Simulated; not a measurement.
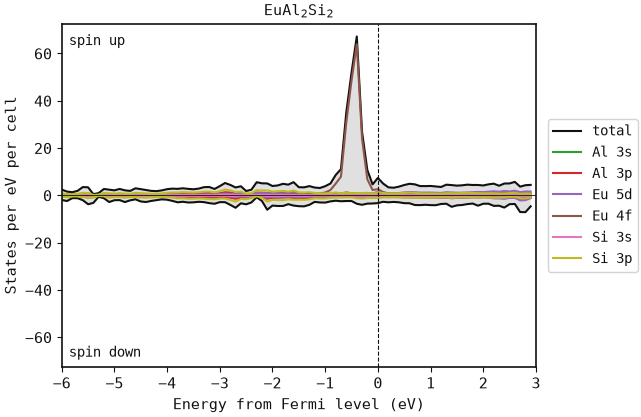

Density of states. Energies are counted from the Fermi level. The partial curves are projected on Löwdin-orthogonalised atomic shells. Spin-down states are drawn negative.

Structure: EuAl₂Si₂ (amorphous cell), 15 atoms in the cell.

DFT PBE, scalar-relativistic, plane waves, PAW, spin-polarised, 2×2×2 k mesh, 420 eV cutoff, Gaussian smearing of 0.05 eV.

**What is the density of states at the Fermi level?**

It is a metal. The density of states at the Fermi level isn't well fixed here: the k mesh is coarse, and within 0.3 eV it runs from 6 to 31 per eV and cell.

**Is the cell magnetic? Give the net moment.**

The two spin channels differ: the cell has a net moment of 20.9 μB, with spin up in the majority.

The run may have settled in a state above the lowest, so this need not be the ground state. The atoms aren't at rest in this cell (largest force 1.1 eV/Å), so the relaxed material can differ. Spin-orbit coupling is left out, which matters for Eu.

Cost: the PBE single point behind this (15 atoms in its input) needed 35 s on 8 threads of Arm Neoverse V1, with a peak memory of 1.8 GiB. The host was shared with other jobs. The program was a development build.
